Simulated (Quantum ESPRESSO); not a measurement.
## Angle-resolved view of bilayer H-MoS2

How far below the vacuum do the levels of bilayer H-MoS2 lie, and where along the normal do they sit?

What experiments report for this system:
- Band energy, splitting of the two upper valence bands at Gamma (interlayer coupling of S pz): 720 meV (static ARPES, 80 eV photons; epitaxial bilayer on Ag(111); 70 K; Bilayer supported on metallic Ag(111), not freestanding). “Momentum-resolved linear dichroism in bilayer MoS2”, 2019, arxiv:1910.01848.
- Spin–orbit splitting, A-B exciton energy separation at K, 2H bilayer (includes interlayer coupling): 180 meV (photoluminescence; exfoliated natural bilayer encapsulated in hBN; 5 K; exciton energy difference including interlayer coupling, not pure spin-orbit splitting; disagrees with the paper's quoted A and B energies (140 meV)). “The optical response of artificially twisted MoS2 bilayers”, 2021, pmc:8382769.
- Band energy, upper valence subband at Gamma (VB maximum), binding energy against Fermi level (approximate): 1.3 eV (ARPES; MBE-grown, nominal 1.4 ML, bilayer growth on graphene/Ir(111); 20 K; Mixed-thickness sample (1.4 ML total coverage); relative to the substrate-dependent Fermi level). “Narrow photoluminescence peak of epitaxial MoS2 on graphene/Ir(111)”, 2018, arxiv:1809.01886.

Program: Quantum ESPRESSO 7.5. Level of theory: DFT, PBEsol, plane waves, ultrasoft GBRV pseudopotentials, scalar-relativistic, in the first sound run; inputs show where later runs differ. Results are calculated unless marked as measured.

The database entry behind the starting cell differs from later determinations by our own check (about 0.3 % long), so it need not match the best structure at ambient conditions.

### Step 1. Starting point

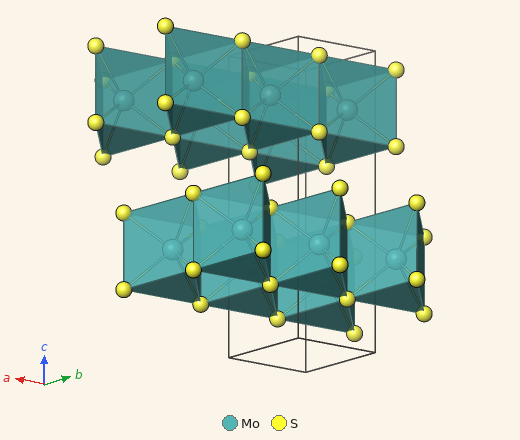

The cell as given, from a free direction (molybdenum teal, sulfur yellow). 3×2×1 cells are drawn. Some periodic images of atoms are drawn too.

As a file:

```xyz
6
Lattice="3.1690 0.0000 0.0000 -1.5845 2.7444 0.0000 0.0000 0.0000 12.3240" Properties=species:S:1:pos:R:3 pbc="T T T"
Mo    1.5845    0.9148    9.2430
Mo    0.0000    1.8296    3.0810
S     1.5845    0.9148    4.6461
S     0.0000    1.8296   10.8081
S     1.5845    0.9148    1.5159
S     0.0000    1.8296    7.6779
```

### Step 2. Projected DOS and spectra

projwfc.x splits the states by atom and shell, which the spectra need, since each shell has its own cross section.

Input file projwfc.in:

```
&projwfc
  prefix = 'pes'
  outdir = './tmp'
  filpdos = 'pes'
  ngauss = 0
  degauss = 0.00735
  DeltaE = 0.05
  Emin = -18.74
  Emax = 23.26
/
```

The run is started by

```sh
$ OMP_NUM_THREADS=1 mpirun -n 4 projwfc.x -nk 4 -in projwfc.in > projwfc.out
```

The log of the run:

```text
Program PROJWFC v.7.5 starts

     This program is part of the open-source Quantum ESPRESSO suite
     for quantum simulation of materials; please cite
         "P. Giannozzi et al., J. Phys.:Condens. Matter 21 395502 (2009);
         "P. Giannozzi et al., J. Phys.:Condens. Matter 29 465901 (2017);
         "P. Giannozzi et al., J. Chem. Phys. 152 154105 (2020);
          URL
     in publications or presentations arising from this work. More details at

     Parallel version (MPI & OpenMP), running on       4 processor cores
     Number of MPI processes:                 4
     Threads/MPI process:                     1

     MPI processes distributed on     1 nodes
     K-points division:     npool     =       4
     38798 MiB available memory on the printing compute node when the environment starts

     ./tmp/pes.save/

     IMPORTANT: XC functional enforced from input :
     Exchange-correlation= PBESOL
                           (   1   4  10   8   0   0   0)
     Any further DFT definition will be discarded
     Please, verify this is what you really want

     G-vector sticks info
     --------------------
     sticks:   dense  smooth     PW     G-vecs:    dense   smooth      PW
     Sum         499     397    121                34659    24645    4289

     Using Slab Decomposition

     negative rho (up, down):  2.589E-04 0.000E+00

     Gaussian broadening (read from input): ngauss,degauss=   0    0.007350

     Calling projwave ....
     Subspace diagonalization in iterative solution of the eigenvalue problem:
     a serial algorithm will be used

  Problem Sizes
  natomwfc =           42
  nbnd     =           38
  nkstot   =           57
  npwx     =         3132
  nkb      =          108

     Atomic states used for projection
     (read from pseudopotential files):

     state #   1: atom   1 (Mo ), wfc  1 (l=0 m= 1)
     state #   2: atom   1 (Mo ), wfc  2 (l=1 m= 1)
     state #   3: atom   1 (Mo ), wfc  2 (l=1 m= 2)
     state #   4: atom   1 (Mo ), wfc  2 (l=1 m= 3)
     state #   5: atom   1 (Mo ), wfc  3 (l=2 m= 1)
     state #   6: atom   1 (Mo ), wfc  3 (l=2 m= 2)
     state #   7: atom   1 (Mo ), wfc  3 (l=2 m= 3)
     state #   8: atom   1 (Mo ), wfc  3 (l=2 m= 4)
     state #   9: atom   1 (Mo ), wfc  3 (l=2 m= 5)
     state #  10: atom   1 (Mo ), wfc  4 (l=0 m= 1)
     state #  11: atom   1 (Mo ), wfc  5 (l=1 m= 1)
     state #  12: atom   1 (Mo ), wfc  5 (l=1 m= 2)
     state #  13: atom   1 (Mo ), wfc  5 (l=1 m= 3)
     state #  14: atom   2 (Mo ), wfc  1 (l=0 m= 1)
     state #  15: atom   2 (Mo ), wfc  2 (l=1 m= 1)
     state #  16: atom   2 (Mo ), wfc  2 (l=1 m= 2)
     state #  17: atom   2 (Mo ), wfc  2 (l=1 m= 3)
     state #  18: atom   2 (Mo ), wfc  3 (l=2 m= 1)
     state #  19: atom   2 (Mo ), wfc  3 (l=2 m= 2)
     state #  20: atom   2 (Mo ), wfc  3 (l=2 m= 3)
     state #  21: atom   2 (Mo ), wfc  3 (l=2 m= 4)
     state #  22: atom   2 (Mo ), wfc  3 (l=2 m= 5)
     state #  23: atom   2 (Mo ), wfc  4 (l=0 m= 1)
     state #  24: atom   2 (Mo ), wfc  5 (l=1 m= 1)
     state #  25: atom   2 (Mo ), wfc  5 (l=1 m= 2)
     state #  26: atom   2 (Mo ), wfc  5 (l=1 m= 3)
     state #  27: atom   3 (S  ), wfc  1 (l=0 m= 1)
     state #  28: atom   3 (S  ), wfc  2 (l=1 m= 1)
     state #  29: atom   3 (S  ), wfc  2 (l=1 m= 2)
     state #  30: atom   3 (S  ), wfc  2 (l=1 m= 3)
     state #  31: atom   4 (S  ), wfc  1 (l=0 m= 1)
     state #  32: atom   4 (S  ), wfc  2 (l=1 m= 1)
     state #  33: atom   4 (S  ), wfc  2 (l=1 m= 2)
     state #  34: atom   4 (S  ), wfc  2 (l=1 m= 3)
     state #  35: atom   5 (S  ), wfc  1 (l=0 m= 1)
     state #  36: atom   5 (S  ), wfc  2 (l=1 m= 1)
     state #  37: atom   5 (S  ), wfc  2 (l=1 m= 2)
     state #  38: atom   5 (S  ), wfc  2 (l=1 m= 3)
     state #  39: atom   6 (S  ), wfc  1 (l=0 m= 1)
     state #  40: atom   6 (S  ), wfc  2 (l=1 m= 1)
     state #  41: atom   6 (S  ), wfc  2 (l=1 m= 2)
     state #  42: atom   6 (S  ), wfc  2 (l=1 m= 3)

 k =   0.0000000000  0.0000000000  0.0000000000
==== e(   1) =   -50.54959 eV ====
     psi = 0.481*[#   1]+0.481*[#  14]+0.006*[#  10]+0.006*[#  23]+0.005*[#  28]
          +0.005*[#  32]+0.005*[#  36]+0.005*[#  40]
    |psi|^2 = 1.000
==== e(   2) =   -50.54957 eV ====
     psi = 0.482*[#   1]+0.482*[#  14]+0.007*[#  10]+0.007*[#  23]+0.004*[#  28]
          +0.004*[#  32]+0.004*[#  36]+0.004*[#  40]
    |psi|^2 = 1.000
==== e(   3) =   -24.72479 eV ====
     psi = 0.487*[#   2]+0.487*[#  15]+0.004*[#  11]+0.004*[#  24]+0.002*[#  27]
          +0.002*[#  28]+0.002*[#  31]+0.002*[#  32]+0.002*[#  35]+0.002*[#  36]
          +0.002*[#  39]+0.002*[#  40]
    |psi|^2 = 1.000
==== e(   4) =   -24.72468 eV ====
     psi = 0.487*[#   2]+0.487*[#  15]+0.005*[#  11]+0.005*[#  24]+0.002*[#  27]
          +0.002*[#  28]+0.002*[#  31]+0.002*[#  32]+0.002*[#  35]+0.002*[#  36]
          +0.002*[#  39]+0.002*[#  40]
    |psi|^2 = 1.000
==== e(   5) =   -24.49529 eV ====
     psi = 0.243*[#   3]+0.243*[#   4]+0.243*[#  16]+0.243*[#  17]+0.006*[#  12]
          +0.006*[#  13]+0.006*[#  25]+0.006*[#  26]
    |psi|^2 = 1.000
==== e(   6) =   -24.49529 eV ====
     psi = 0.243*[#   3]+0.243*[#   4]+0.243*[#  16]+0.243*[#  17]+0.006*[#  12]
          +0.006*[#  13]+0.006*[#  25]+0.006*[#  26]
    |psi|^2 = 1.000
==== e(   7) =   -24.49526 eV ====
     psi = 0.243*[#   3]+0.243*[#   4]+0.243*[#  16]+0.243*[#  17]+0.006*[#  12]
          +0.006*[#  13]+0.006*[#  25]+0.006*[#  26]
    |psi|^2 = 1.000
==== e(   8) =   -24.49526 eV ====
     psi = 0.243*[#   3]+0.243*[#   4]+0.243*[#  16]+0.243*[#  17]+0.006*[#  12]
          +0.006*[#  13]+0.006*[#  25]+0.006*[#  26]
    |psi|^2 = 1.000
==== e(   9) =    -4.05343 eV ====
     psi = 0.206*[#  10]+0.206*[#  23]+0.141*[#  27]+0.141*[#  31]+0.141*[#  35]
          +0.141*[#  39]+0.008*[#   1]+0.008*[#  14]+0.001*[#   5]+0.001*[#  18]

    |psi|^2 = 0.999
==== e(  10) =    -3.77935 eV ====
     psi = 0.194*[#  10]+0.194*[#  23]+0.142*[#  27]+0.142*[#  31]+0.142*[#  35]
          +0.142*[#  39]+0.009*[#   1]+0.009*[#  14]+0.007*[#  28]+0.007*[#  32]
          +0.007*[#  36]+0.007*[#  40]
    |psi|^2 = 0.999
==== e(  11) =    -2.83008 eV ====
     psi = 0.230*[#  11]+0.230*[#  24]+0.130*[#  27]+0.130*[#  31]+0.130*[#  35]
          +0.130*[#  39]+0.009*[#   2]+0.009*[#  15]
    |psi|^2 = 0.999
==== e(  12) =    -2.37740 eV ====
     psi = 0.198*[#  11]+0.198*[#  24]+0.146*[#  27]+0.146*[#  31]+0.146*[#  35]
          +0.146*[#  39]+0.009*[#   2]+0.009*[#  15]
    |psi|^2 = 0.999
==== e(  13) =     3.98810 eV ====
     psi = 0.162*[#  28]+0.162*[#  32]+0.162*[#  36]+0.162*[#  40]+0.119*[#   5]
          +0.119*[#  18]+0.019*[#  10]+0.019*[#  23]+0.012*[#  27]+0.012*[#  31]
[...]
+0.052*[#  30]+0.052*[#  33]+0.052*[#  34]+0.052*[#  37]+0.052*[#  38]
          +0.052*[#  41]+0.052*[#  42]
[...]
+0.069*[#  40]+0.002*[#  10]+0.002*[#  23]
[...]
+0.004*[#  15]+0.002*[#  27]+0.002*[#  31]+0.002*[#  35]+0.002*[#  39]

[...]
+0.003*[#  10]+0.003*[#  23]+0.001*[#   1]+0.001*[#  14]
[...]
+0.070*[#  41]+0.070*[#  42]
[...]
+0.070*[#  41]+0.070*[#  42]
[...]
+0.071*[#  41]+0.071*[#  42]
[...]
+0.071*[#  41]+0.071*[#  42]
[...]
+0.004*[#  26]
[...]
+0.004*[#  26]
[...]
+0.004*[#  26]
[...]
+0.004*[#  26]
[...]
+0.080*[#  39]
[...]
k =   0.0000000000  0.0000000000  0.0642851347
[...]
+0.005*[#  32]+0.005*[#  36]+0.005*[#  40]
[...]
+0.005*[#  32]+0.005*[#  36]+0.005*[#  40]
[...]
+0.006*[#  13]+0.006*[#  25]+0.006*[#  26]
[...]
+0.006*[#  13]+0.006*[#  25]+0.006*[#  26]
[...]
+0.006*[#  13]+0.006*[#  25]+0.006*[#  26]
[...]
+0.006*[#  13]+0.006*[#  25]+0.006*[#  26]
[...]
+0.002*[#  28]+0.002*[#  32]+0.002*[#  36]+0.002*[#  40]
[...]
+0.006*[#  28]+0.006*[#  32]+0.006*[#  36]+0.006*[#  40]
[...]
+0.001*[#  24]
[...]
+0.002*[#  24]
[...]
+0.001*[#  23]
[...]
+0.002*[#  11]+0.002*[#  24]+0.001*[#   2]+0.001*[#  15]
[...]
+0.002*[#  10]+0.002*[#  23]+0.001*[#   1]+0.001*[#  14]
[...]
+0.002*[#  22]
[...]
+0.002*[#  22]
[...]
+0.004*[#  26]
[...]
+0.004*[#  26]
[...]
k =   0.0000000000  0.0000000000 -0.1285702694
[...]
+0.005*[#  32]+0.005*[#  36]+0.005*[#  40]
[...]
+0.004*[#  28]+0.004*[#  32]+0.004*[#  36]+0.004*[#  40]
[...]
+0.004*[#  28]+0.004*[#  32]+0.004*[#  36]+0.004*[#  40]
[...]
+0.003*[#  24]
[...]
+0.003*[#  24]
[...]
+0.002*[#  23]
[...]
+0.002*[#  23]
[...]
k =   0.0000000000  0.0962250449  0.0000000000
[...]
+0.009*[#   1]+0.009*[#  14]+0.001*[#   5]+0.001*[#  18]
[...]
+0.003*[#  35]+0.003*[#  39]+0.002*[#   2]+0.002*[#  15]
[...]
+0.002*[#   8]+0.002*[#   9]+0.002*[#  21]+0.002*[#  22]
[...]
+0.004*[#  31]+0.004*[#  35]+0.004*[#  39]+0.003*[#  24]
[...]
+0.002*[#  13]+0.002*[#  23]+0.002*[#  25]+0.002*[#  26]
[...]
+0.004*[#  37]+0.004*[#  38]+0.004*[#  41]+0.004*[#  42]
[...]
+0.004*[#  37]+0.004*[#  38]+0.004*[#  41]+0.004*[#  42]
[...]
k =   0.0000000000  0.0962250449  0.0642851347
[...]
k =   0.0000000000  0.0962250449 -0.1285702694
[...]
k =   0.0000000000  0.1924500897  0.0000000000
[...]
+0.001*[#  39]+0.001*[#  10]+0.001*[#  23]
[...]
+0.002*[#  13]+0.002*[#  25]+0.002*[#  26]
[...]
k =   0.0000000000  0.1924500897  0.0642851347
[...]
+0.005*[#  13]+0.005*[#  25]+0.005*[#  26]
[...]
+0.005*[#  13]+0.005*[#  25]+0.005*[#  26]
[...]
+0.002*[#  27]+0.002*[#  31]+0.002*[#  35]+0.002*[#  39]
[...]
+0.001*[#   6]+0.001*[#   7]+0.001*[#  19]+0.001*[#  20]
[...]
+0.001*[#  15]
[...]
+0.002*[#  13]+0.002*[#  25]+0.002*[#  26]
[...]
+0.010*[#  19]+0.010*[#  20]+0.010*[
[... cut ...]
[...]
+0.001*[#  18]
[...]
+0.001*[#  18]
[...]
+0.002*[#  20]
[...]
+0.002*[#  20]
[...]
k =   0.2500000000  0.5292377467  0.0000000000
[...]
+0.001*[#  26]
[...]
+0.001*[#  26]
[...]
psi = 0.245*[#   3]+0.245*[#   4]+0.245*[#  16]+0.245*[#  17]
[...]
+0.003*[#  16]+0.003*[#  17]
[...]
+0.001*[#  28]+0.001*[#  32]+0.001*[#  36]+0.001*[#  40]
[...]
+0.002*[#  31]+0.002*[#  35]+0.002*[#  39]
[...]
+0.001*[#  31]+0.001*[#  35]+0.001*[#  39]
[...]
+0.002*[#  16]+0.002*[#  17]
[...]
+0.001*[#  16]+0.001*[#  17]
[...]
+0.003*[#  35]+0.003*[#  39]+0.002*[#   2]+0.002*[#  15]
[...]
+0.002*[#   5]+0.002*[#  18]
[...]
+0.002*[#  16]+0.002*[#  17]
[...]
+0.022*[#  35]+0.022*[#  39]
[...]
+0.015*[#  35]+0.015*[#  39]+0.002*[#   2]+0.002*[#  15]
[...]
+0.003*[#  28]+0.003*[#  32]+0.003*[#  36]+0.003*[#  40]
[...]
+0.002*[#  28]+0.002*[#  32]+0.002*[#  36]+0.002*[#  40]
[...]
|psi|^2 = 0.982
==== e(  28) =    12.22617 eV ====
     psi = 0.340*[#   5]+0.340*[#  18]+0.028*[#   8]+0.028*[#   9]+0.028*[#  21]
[...]
+0.001*[#  12]+0.001*[#  13]+0.001*[#  25]+0.001*[#  26]
    |psi|^2 = 0.984
==== e(  29) =    12.82362 eV ====
     psi = 0.120*[#   6]+0.120*[#   7]+0.120*[#  19]+0.120*[#  20]+0.048*[#  29]
[...]
+0.048*[#  41]+0.048*[#  42]
    |psi|^2 = 0.872
==== e(  30) =    13.39002 eV ====
     psi = 0.164*[#   8]+0.164*[#   9]+0.164*[#  21]+0.164*[#  22]+0.054*[#  28]
[...]
+0.001*[#  38]+0.001*[#  41]+0.001*[#  42]
    |psi|^2 = 0.957
==== e(  31) =    13.61242 eV ====
     psi = 0.164*[#   8]+0.164*[#   9]+0.164*[#  21]+0.164*[#  22]+0.063*[#  28]
[...]
+0.002*[#  42]
    |psi|^2 = 0.975
==== e(  32) =    13.80424 eV ====
     psi = 0.126*[#   6]+0.126*[#   7]+0.126*[#  19]+0.126*[#  20]+0.052*[#  29]
[...]
+0.002*[#  40]+0.001*[#  27]+0.001*[#  31]+0.001*[#  35]+0.001*[#  39]
          +0.001*[#  11]+0.001*[#  24]
    |psi|^2 = 0.937
==== e(  33) =    14.71250 eV ====
     psi = 0.138*[#   6]+0.138*[#   7]+0.138*[#  19]+0.138*[#  20]+0.072*[#  28]
          +0.072*[#  32]+0.072*[#  36]+0.072*[#  40]+0.025*[#  27]+0.025*[#  31]
          +0.025*[#  35]+0.025*[#  39]+0.003*[#  29]+0.003*[#  30]+0.003*[#  33]
          +0.003*[#  34]+0.003*[#  37]+0.003*[#  38]+0.003*[#  41]+0.003*[#  42]

    |psi|^2 = 0.961
==== e(  34) =    15.24919 eV ====
     psi = 0.133*[#   6]+0.133*[#   7]+0.133*[#  19]+0.133*[#  20]+0.085*[#  28]
          +0.085*[#  32]+0.085*[#  36]+0.085*[#  40]+0.021*[#  27]+0.021*[#  31]
          +0.021*[#  35]+0.021*[#  39]+0.004*[#  29]+0.004*[#  30]+0.004*[#  33]
          +0.004*[#  34]+0.004*[#  37]+0.004*[#  38]+0.004*[#  41]+0.004*[#  42]

    |psi|^2 = 0.987
==== e(  35) =    16.82751 eV ====
     psi = 0.054*[#  12]+0.054*[#  13]+0.054*[#  25]+0.054*[#  26]+0.037*[#  10]
          +0.037*[#  23]+0.017*[#   8]+0.017*[#   9]+0.017*[#  21]+0.017*[#  22]
          +0.006*[#  29]+0.0
```

The job ended after 1.6 s (4 MPI ranks of AMD EPYC 9R45, shared host; 6 s of CPU time).

Numbers from this step:

| Property | Result |
| --- | --- |
| zero of energy | valence-band maximum |
| gap from the DOS mesh | 0.845 eV |
| share of occupied states in no projected shell | 0.0072 of the occupied states in the window |

This run's widths, added to any smearing of the DOS itself: Gaussian 0.35 eV, Lorentzian 0.2 eV plus 0.03 an eV of depth. Intensity against binding energy, zero at the valence-band maximum; values in % of the maximum within 13 eV:

```tsv
binding energy (eV)	21.2 eV	40.8 eV	1486.7 eV	9251.7 eV
0.0	6.26	6.21	4.94	1.31
2.5	80.5	70.9	67.4	17.9
5.0	47.8	43.0	42.6	14.2
7.5	3.31	3.11	3.31	1.38
10.0	0.651	1.15	2.27	1.91
12.5	-	24.4	69.4	68.6
15.0	-	2.20	8.62	9.80
```

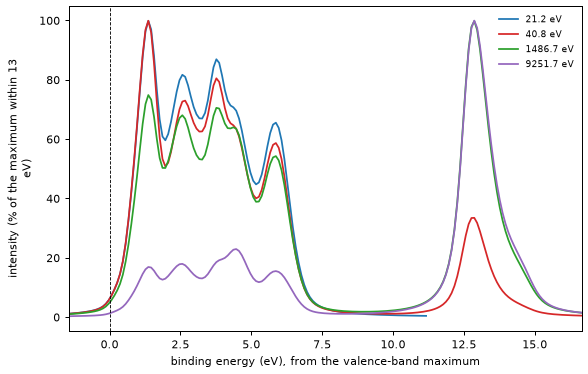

Intensity against binding energy.

Recipe: projected DOS times atomic cross section and asymmetry factor (unpolarised light, 54.7° from the beam), occupied states only, a Lorentzian width of 0.2 eV growing by 0.03 eV per eV of binding energy, and a resolution of 0.35 eV. Curves are cut 10 eV under the photon energy, above any shell that the free atom's threshold puts out of reach, or at the lower edge of the window: 11.2 eV at 21.2 eV, 16.7 eV at 40.8 eV, 16.7 eV at 1486.7 eV and 16.7 eV at 9251.7 eV. Matrix elements of the solid and inelastic losses aren't modelled, nor non-dipole terms, which matter above 3 keV.

Share of each shell in the spectrum's area (%), by photon energy:

```tsv
shell	21.2 eV	40.8 eV	1486.7 eV	9251.7 eV
Mo 5s	0.0	0.1	1.0	5.4
Mo 5p	0.2	0.2	1.0	2.2
Mo 4d	72.8	81.4	44.1	15.7
S 3s	0.0	6.8	32.1	68.0
S 3p	27.0	11.5	21.8	8.8
```

(Continued in part 2 of 6.)

[Logs are printed without paths, hosts, clocks, repeated set-up lines and the standing remarks that a program may print on its own settings, such as how far it seeks lower states.]

[Hosts, paths, dates, database ids (printed as entryN), source tags and the programs' standing remarks are cut or masked in the printed files.]

[Maps of the electrostatic potential energy from the unnamed code leave out the sawtooth potential of an applied field or a dipole correction, so their vacuum need not be flat; work functions include it.]
